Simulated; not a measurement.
# Collinear magnetic orders of VAu4

Does VAu4 prefer parallel or opposed moments?

Method: PBE; plane-wave spin-polarised DFT, collinear, PAW, self-consistent single point; PAW set soft_1.

## 1. The structure

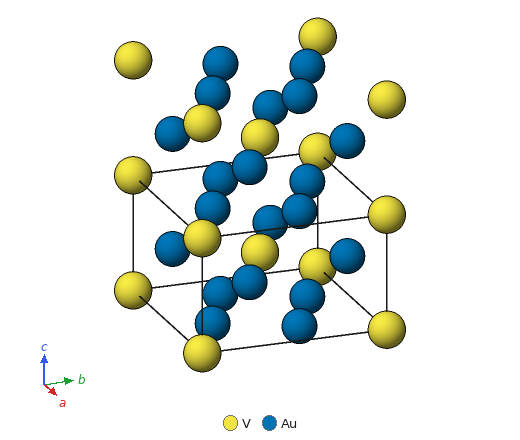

The starting structure, seen from a free direction (vanadium yellow, gold blue). 1×1×2 cells are drawn. This picture shows the conventional cell, with its axes. Some periodic images of atoms are drawn too.

## 2. Order 1, typed as ferro +

A self-consistent run from these starting moments shows which magnetic state they lead to.

All moments start parallel, the simplest order.

Input file input.yaml:

```yaml
crystal:
  lattice:
    - [-3.2455251747, 3.2455251747, 2.01502802]
    - [3.2455251747, -3.2455251747, 2.01502802]
    - [3.2455251747, 3.2455251747, -2.01502802]
  atoms:
    - { symbol: V, position: [0.0, 0.0, 0.0], spin: 1.5 }
    - { symbol: Au, position: [0.60341642, 0.20474355, 0.80815997] }
    - { symbol: Au, position: [0.39658358, 0.79525645, 0.19184003] }
    - { symbol: Au, position: [0.20474355, 0.39658358, 0.60132713] }
    - { symbol: Au, position: [0.79525645, 0.60341642, 0.39867287] }
magnetization:
  spin_polarized: true
kpoints:
  mp_grid: { grid: [10, 10, 10] }
hamiltonian:
  xc: pbe
  pseudopotentials: { kind: paw, paw: { folder: soft_1 } }
scf:
  occupations: { method: fermi_dirac, width: 0.05 }
  lower_state_search: "off"
checkpoint:
  write: ground.run
  compress: false
  write_wavefunctions: false
  write_every: 100000
```

On the command line:

```sh
$ dft run input.yaml --threads 4 --pin off --max-ram 8192MiB --backend cpu --events-out ev --progress --plain --runs-dir out
```

Numbers of over 12 decimals in the logs are rounded to 6 here.

What it wrote:

```text
Engine: dft, aarch64-unknown-linux-gnu
Pseudopotentials: kind: paw
Pseudopotential: V, paw, valence charge 13, recommended cutoff 420 eV (normal), soft_1/V.paw
Pseudopotential: Au, paw, valence charge 19, recommended cutoff 420 eV (normal), soft_1/Au.paw
Functional definition: PBE
  parameter kappa = 0.804
  parameter beta = 0.066725
  exchange = pbe_x(kappa = kappa, mu = beta*pi^2/3)
  correlation = pbe_c(beta = beta)
Crystal: 5 atoms, lattice volume = 84.901 Å³
Basis set: ecut = 420 eV, 1671 PW (Γ)
Bands: 55, of which v1, the nominal top of the filled ones, is band 45 counted from 1 (44 counted from 0)
Symmetry: 8 space group operations
Space group: I4/m (ITA 87), of the structure as read, at distance tolerance 4.4e-5 Å
Magnetic group: BNS 87.75 (UNI 735), of the structure as read, at distance tolerance 4.4e-5 Å
k-points: 144 of 1000
Non-local potential: V, projectors of the file, l = 0: 3, l = 1: 2, l = 2: 3, l = 3: 1
Non-local potential: Au, projectors of the file, l = 0: 3, l = 1: 2, l = 2: 2, l = 3: 1
PAW form: soft (Blöchl's): semilocal exchange-correlation on the pseudo side does not see the compensation charge
PAW one-centre angular grid: V, 590 points (default); XC on 64 Gauss nodes
PAW one-centre angular grid: Au, 590 points (default); XC on 64 Gauss nodes
Initial density: superposition of atomic densities (chi_scale 0.1, normalization cell, long waves kept (reshape's long-wave potential 0.00 eV rms))
Starting moments: Σ|m| = 1.5 μB on 1 of 5 sites
Initial wavefunctions: pseudopotential atomic-orbital guess
Functional: x = pbe(κ = 0.804, μ = 0.219515), c = pbe(β = 0.066725)
SCF iter   1: F=—  HF=-55537.518091 eV  |F-HF|=—  |Δ(HF+E_count)|=         —  Δρ=2.68e-1 (↑2.04e-1 ↓2.68e-1)  dr2=3.40e2  dr2_m=9.77e-1  M=0.583 μB ∫|m|=0.622 μB  β_m=0.30  ethr=3.10e-3  ⟨swp⟩=4.6  Hψ=47743  notcnv=0  defer=63
preconditioner: auto → Kerker (q_TF=auto, 2.750 Å⁻¹)  [metal: Δε(μ)=0.006 eV  Ē_g=7.522 eV  σ=0.050 eV  W_gap=0.03  n_scr=36 (ndim 8)  ℏωp=28.2 eV  f_vac=0.000  D(μ)=8.40/eV (n_scr^D=102)]
spin=Collinear: Kerker preconditioning applied to the charge; magnetization (m = ρ↑ − ρ↓) channel mixes plain (no charge-response kernel on spin).
SCF iter   2: F=—  HF=-55524.949100 eV  |F-HF|=—  |Δ(HF+E_count)|=    1.26e1  Δρ=1.36e-1 (↑1.36e-1 ↓7.34e-2)  dr2=4.11e1  dr2_m=8.09e-1  M=0.282 μB ∫|m|=0.297 μB  β_m=0.30  ethr=3.10e-3  ⟨swp⟩=4.0  Hψ=36638  notcnv=0  defer=670
SCF iter   3: F=—  HF=-55518.844505 eV  |F-HF|=—  |Δ(HF+E_count)|=    6.10e0  Δρ=5.83e-2 (↑5.83e-2 ↓4.44e-2)  dr2=8.47e0  dr2_m=5.21e-2  M=0.898 μB ∫|m|=0.907 μB  β_m=0.30  ethr=3.10e-3  ⟨swp⟩=3.2  Hψ=34096  notcnv=0  defer=737
SCF iter   4: F=—  HF=-55522.664733 eV  |F-HF|=—  |Δ(HF+E_count)|=    3.82e0  Δρ=1.68e-1 (↑1.68e-1 ↓1.10e-1)  dr2=1.01e2  dr2_m=7.88e-1  M=2.053 μB ∫|m|=2.083 μB  β_m=1.00  ethr=3.10e-3  ⟨swp⟩=4.0  Hψ=38492  notcnv=0  defer=605
SCF iter   5: F=—  HF=-55517.353680 eV  |F-HF|=—  |Δ(HF+E_count)|=    5.31e0  Δρ=2.69e-2 (↑2.69e-2 ↓1.80e-2)  dr2=1.64e0  dr2_m=5.93e-2  M=1.396 μB ∫|m|=1.478 μB  β_m=0.30  ethr=3.10e-3  ⟨swp⟩=3.0  Hψ=34400  notcnv=0  defer=693
SCF iter   6: F=—  HF=-55517.219132 eV  |F-HF|=—  |Δ(HF+E_count)|=   1.35e-1  Δρ=1.08e-2 (↑5.68e-3 ↓1.08e-2)  dr2=1.22e-1  dr2_m=3.38e-2  M=1.565 μB ∫|m|=1.692 μB  β_m=1.00  ethr=1.84e-3  ⟨swp⟩=2.3  Hψ=29130  notcnv=0  defer=586
SCF iter   7: F=—  HF=-55517.241253 eV  |F-HF|=—  |Δ(HF+E_count)|=   2.21e-2  Δρ=5.51e-3 (↑2.97e-3 ↓5.51e-3)  dr2=2.99e-2  dr2_m=8.76e-3  M=1.651 μB ∫|m|=1.823 μB  β_m=1.00  ethr=1.37e-4  ⟨swp⟩=2.0  Hψ=27425  notcnv=0  defer=605
SCF iter   8: F=—  HF=-55517.257082 eV  |F-HF|=—  |Δ(HF+E_count)|=   1.58e-2  Δρ=4.36e-3 (↑4.36e-3 ↓2.96e-3)  dr2=4.88e-3  dr2_m=9.60e-3  M=1.748 μB ∫|m|=1.946 μB  β_m=1.00  ethr=3.36e-5  ⟨swp⟩=2.0  Hψ=22536  notcnv=0  defer=604
SCF iter   9: F=—  HF=-55517.269881 eV  |F-HF|=—  |Δ(HF+E_count)|=   1.28e-2  Δρ=4.09e-3 (↑4.09e-3 ↓1.12e-3)  dr2=1.44e-2  dr2_m=4.86e-3  M=1.818 μB ∫|m|=2.029 μB  β_m=1.00  ethr=5.48e-6  ⟨swp⟩=2.0  Hψ=27060  notcnv=0  defer=604
SCF iter  10: F=—  HF=-55517.279756 eV  |F-HF|=—  |Δ(HF+E_count)|=   9.87e-3  Δρ=2.49e-3 (↑2.49e-3 ↓4.49e-4)  dr2=6.09e-3  dr2_m=1.47e-3  M=1.852 μB ∫|m|=2.072 μB  β_m=0.30  ethr=5.48e-6  ⟨swp⟩=1.5  Hψ=16867  notcnv=0  defer=604
Mixer restart at iter 10: flushing history
spin-set hold released at iteration 10 (site moments contracting): the magnetisation degrees of freedom join the quasi-Newton model from the next iteration; the mixer history was flushed
SCF iter  11: F=—  HF=-55517.289417 eV  |F-HF|=—  |Δ(HF+E_count)|=   9.66e-3  Δρ=1.32e-3 (↑1.32e-3 ↓1.04e-3)  dr2=1.98e-4  dr2_m=9.45e-4  M=1.855 μB ∫|m|=2.079 μB  β_m=0.61  ethr=5.48e-6  ⟨swp⟩=2.0  Hψ=25685  notcnv=0  defer=604
SCF iter  12: F=—  HF=-55517.303660 eV  |F-HF|=—  |Δ(HF+E_count)|=   1.42e-2  Δρ=5.29e-3 (↑5.29e-3 ↓7.59e-4)  dr2=2.93e-2  dr2_m=6.38e-3  M=1.934 μB ∫|m|=2.165 μB  β_m=0.61  ethr=2.22e-7  ⟨swp⟩=2.5  Hψ=29905  notcnv=0  defer=605
SCF iter  13: F=—  HF=-55517.302491 eV  |F-HF|=—  |Δ(HF+E_count)|=   1.17e-3  Δρ=1.36e-3 (↑1.36e-3 ↓8.36e-4)  dr2=2.89e-4  dr2_m=8.91e-4  M=1.933 μB ∫|m|=2.171 μB  β_m=0.80  ethr=2.22e-7  ⟨swp⟩=2.9  Hψ=29843  notcnv=0  defer=605
SCF iter  14: F=—  HF=-55517.302956 eV  |F-HF|=—  |Δ(HF+E_count)|=   4.65e-4  Δρ=2.03e-4 (↑2.03e-4 ↓1.03e-4)  dr2=9.02e-6  dr2_m=1.37e-5  M=1.944 μB ∫|m|=2.184 μB  β_m=0.90  ethr=2.22e-7  ⟨swp⟩=2.0  Hψ=27452  notcnv=0  defer=605
SCF iter  15: F=—  HF=-55517.302983 eV  |F-HF|=—  |Δ(HF+E_count)|=   2.66e-5  Δρ=9.56e-5 (↑9.56e-5 ↓1.56e-5)  dr2=2.21e-6  dr2_m=1.93e-6  M=1.947 μB ∫|m|=2.189 μB  β_m=0.95  ethr=1.01e-8  ⟨swp⟩=2.0  Hψ=27336  notcnv=0  defer=605
SCF iter  16: F=—  HF=-55517.302990 eV  |F-HF|=—  |Δ(HF+E_count)|=   7.62e-6  Δρ=3.65e-5 (↑3.65e-5 ↓6.15e-6)  dr2=4.32e-7  dr2_m=2.66e-7  M=1.948 μB ∫|m|=2.190 μB  β_m=0.96  ethr=2.49e-9  ⟨swp⟩=2.0  Hψ=27148  notcnv=0  defer=605
iter 17 did not close the SCF: its close was put off for a magnetic moment that had not settled (scf_convergence_deferred on its scf_iter line)
SCF iter  17: F=-55517.302991 eV  HF=-55517.302991 eV  |F-HF|=1.19e-8  |Δ(HF+E_count)|=   3.29e-7  Δρ=8.32e-6 (↑8.32e-6 ↓5.57e-6)  dr2=5.19e-8  dr2_m=2.14e-8  M=1.948 μB ∫|m|=2.190 μB  β_m=0.98  ethr=1.12e-10  ⟨swp⟩=1.0  Hψ=43951  notcnv=0
SCF iter  18: F=-55517.302991 eV  HF=-55517.302991 eV  |F-HF|=6.65e-9  |Δ(HF+E_count)|=   6.94e-8  Δρ=4.98e-6 (↑4.98e-6 ↓1.62e-6)  dr2=6.48e-9  dr2_m=6.54e-9  M=1.948 μB ∫|m|=2.190 μB  ethr=5.84e-11  ⟨swp⟩=1.0  Hψ=43903  notcnv=0
SCF 1 converged in 18 iterations: F = -55517.302991 eV  dr2 = 6.48e-9
  greatest PAW one-centre occupation: 1.000 electrons in one spin orbital (limit 2), on the Au atom at site 4 (counted from 0), in its partial waves of l = 0
SCF converged after 18 iterations
Magnetization: 1.9479 μB (45.4740 up, 43.5260 down)
Absolute magnetization: 2.2025 μB (∫|ρ↑−ρ↓|, with the PAW one-centre terms)
Spin contamination: 0.1144 ħ² per cell (⟨S²⟩ above its minimum at these occupations)
Per-site moments (μB) at R_I (Å): [(1.852536, 1.180069), (-0.00264819, 1.168678), (-0.00264819, 1.168678), (-0.00264819, 1.168678), (-0.00264819, 1.168678)]
Free energy (F): -55517.302991 eV
Harris-Foulkes:  -55517.302991 eV  (|F-HF|=6.65e-9)
Internal energy: -55517.267579 eV  (E = F + TS)
E sigma→0 (E₀):  -55517.285285 eV
Entropy (-TS):   -0.035412 eV (-7.082 meV/atom)
Fermi energy:    19.372405 eV
--- Per-component energies (eV) ---
  E_band       = -1064.318822
  E_kinetic    = 2603.190316
  E_local      = -8109.169696  (includes V_loc(G=0)·N_el)
  E_nonlocal   = 471.142760
  E_hartree    = 3478.145936
  E_xc         = -976.380776
  E_vxc        = -1191.620129  (∫ρ·V_xc dr)
  E_paw        = -40050.137715  (= ΣΔE_a)
  E_vpaw       = -1794.163157  (= ΣTr[D̂ρ^β])
  E_aug_tail   = 0.007744  (compensation charges beyond the density's cutoff)
  E_ewald      = -12934.066148
  E_smearing   = -0.035412  (= −TS)
  E_closure    = 0.000000  (closes the sum)
  Σ components = -55517.302991   (vs F -55517.302991, Δ=0.00e0)
```

Wall time 33 s (4 threads of Arm Neoverse V1, shared host); peak memory 1 GiB; 2.2 min of CPU time.

Site moment by atom:

```tsv
atom	site moment (μB)
V1	1.85
Au2	0.00
Au3	0.00
Au4	0.00
Au5	0.00
```

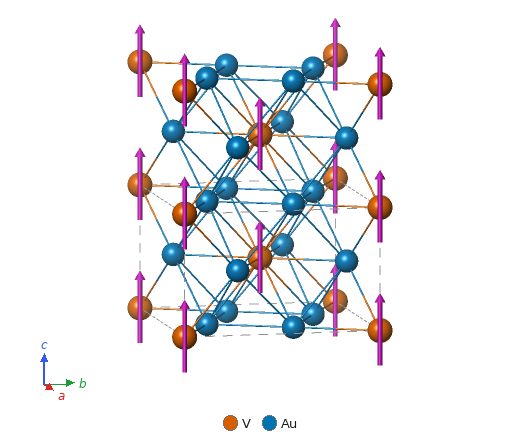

Site moment as arrows, the longest 1.85 μB. Up and down stand for the sign. Arrows give size and sign along the axis of quantisation, drawn up and down the page. 1×1×2 conventional cells are drawn. Some periodic images of atoms are drawn too.

The run ends ferromagnetic, with moments up to 1.85 μB.

## 3. Start 2: antiferro q=(0,0,1/2) +−

Wavevectors q are in fractions of the reciprocal vectors of the first cell as typed.

Opposed moments come next; the k mesh has the same density, so that energies compare.

This order needs a doubled cell of 10 atoms.

input.yaml, the sections that differ from step 2:

```yaml
crystal:
  lattice:
    - [-3.2455251747, 3.2455251747, 2.01502802]
    - [3.2455251747, -3.2455251747, 2.01502802]
    - [6.4910503494, 6.4910503494, -4.03005604]
  atoms:
    - { symbol: V, position: [0.0, 0.0, 0.0], spin: 1.5 }
    - { symbol: V, position: [0.0, 0.0, 0.5], spin: -1.5 }
    - { symbol: Au, position: [0.60341642, 0.20474355, 0.404079985] }
    - { symbol: Au, position: [0.60341642, 0.20474355, 0.904079985] }
    - { symbol: Au, position: [0.39658358, 0.79525645, 0.095920015] }
    - { symbol: Au, position: [0.39658358, 0.79525645, 0.595920015] }
    - { symbol: Au, position: [0.20474355, 0.39658358, 0.300663565] }
    - { symbol: Au, position: [0.20474355, 0.39658358, 0.800663565] }
    - { symbol: Au, position: [0.79525645, 0.60341642, 0.199336435] }
    - { symbol: Au, position: [0.79525645, 0.60341642, 0.699336435] }
kpoints:
  mp_grid: { grid: [10, 10, 5] }
# magnetization, hamiltonian, scf, checkpoint: as in step 2
```

What it wrote:

```text
[...]
Crystal: 10 atoms, lattice volume = 169.801 Å³
Basis set: ecut = 420 eV, 3339 PW (Γ)
Bands: 109, of which v1, the nominal top of the filled ones, is band 89 counted from 1 (88 counted from 0)
Symmetry: 4 space group operations
[...]
k-points: 141 of 500
[...]
Starting moments: Σ|m| = 3 μB on 2 of 10 sites
Starting magnetic order: antiferromagnet; a translation exchanges its spin sublattices: spin-degenerate at every k-point
[...]
SCF iter   1: F=—  HF=-111075.031482 eV  |F-HF|=—  |Δ(HF+E_count)|=         —  Δρ=2.39e-1 (↑2.39e-1 ↓2.39e-1)  dr2=6.82e2  dr2_m=1.99e0  M=0.000 μB ∫|m|=1.053 μB  β_m=0.30  ethr=3.10e-3  ⟨swp⟩=4.0  Hψ=45123  notcnv=0  defer=159
[...]
SCF iter  17: F=-111034.706518 eV  HF=-111034.706518 eV  |F-HF|=5.73e-9  |Δ(HF+E_count)|=   8.39e-8  Δρ=4.95e-6 (↑4.95e-6 ↓4.95e-6)  dr2=4.29e-8  dr2_m=1.68e-8  M=0.000 μB ∫|m|=5.026 μB  ethr=5.62e-11  ⟨swp⟩=2.0  Hψ=41532  notcnv=0
SCF 1 converged in 17 iterations: F = -111034.706518 eV  dr2 = 4.29e-8
[...]
SCF converged after 17 iterations
Magnetization: 0.0000 μB (89.0000 up, 89.0000 down)
Absolute magnetization: 5.0554 μB (∫|ρ↑−ρ↓|, with the PAW one-centre terms)
[...]
Per-site moments (μB) at R_I (Å): [(2.092165, 1.180069), (-2.092165, 1.180069), (-0.020780, 1.168678), (0.020780, 1.168678), (0.020780, 1.168678), (-0.020780, 1.168678), (-0.000614436, 1.168678), (0.000614436, 1.168678), (0.000614436, 1.168678), (-0.000614436, 1.168678)]
Free energy (F): -111034.706518 eV
[...]
Internal energy: -111034.633708 eV  (E = F + TS)
E sigma→0 (E₀):  -111034.670113 eV
Entropy (-TS):   -0.072811 eV (-7.281 meV/atom)
Fermi energy:    19.412948 eV
[...]
```

Wall time 64 s (4 threads); peak memory 2.7 GiB; 4.2 min of CPU time.

Site moment by atom:

```tsv
atom	site moment (μB)
V1	2.09
V2	-2.09
Au3	-0.02
Au4	0.02
Au5	0.02
Au6	-0.02
Au7	0.00
Au8	0.00
Au9	0.00
Au10	0.00
```

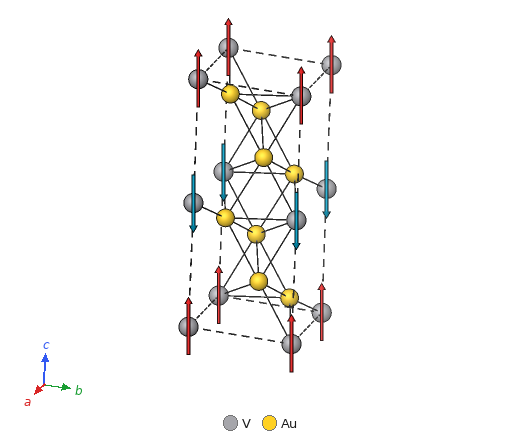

Site moment as arrows, the longest 2.09 μB. Up and down stand for the sign. Arrows give size and sign along the axis of quantisation, drawn up and down the page. The two directions have two colours. Bonds to atoms that aren't drawn are left out. Some periodic images of atoms are drawn too.

The run ends antiferromagnetic, with moments up to 2.09 μB, 10.1 meV an atom below the first run in free energy.

[end of part 1 of 2]

[Logs and program files are shortened in this print: banners, set-up blocks, solver, clock and traceback lines can be left out without a mark of their own.]

[Logs are printed without paths, hosts, clocks, repeated set-up lines and the standing remarks that a program may print on its own settings, such as how far it seeks lower states.]

[Hosts, paths, dates, database ids (printed as entryN), source tags and the programs' standing remarks are cut or masked in the printed files.]

[Where a cell is said to come from a database of computed structures, the database is the Materials Project.]
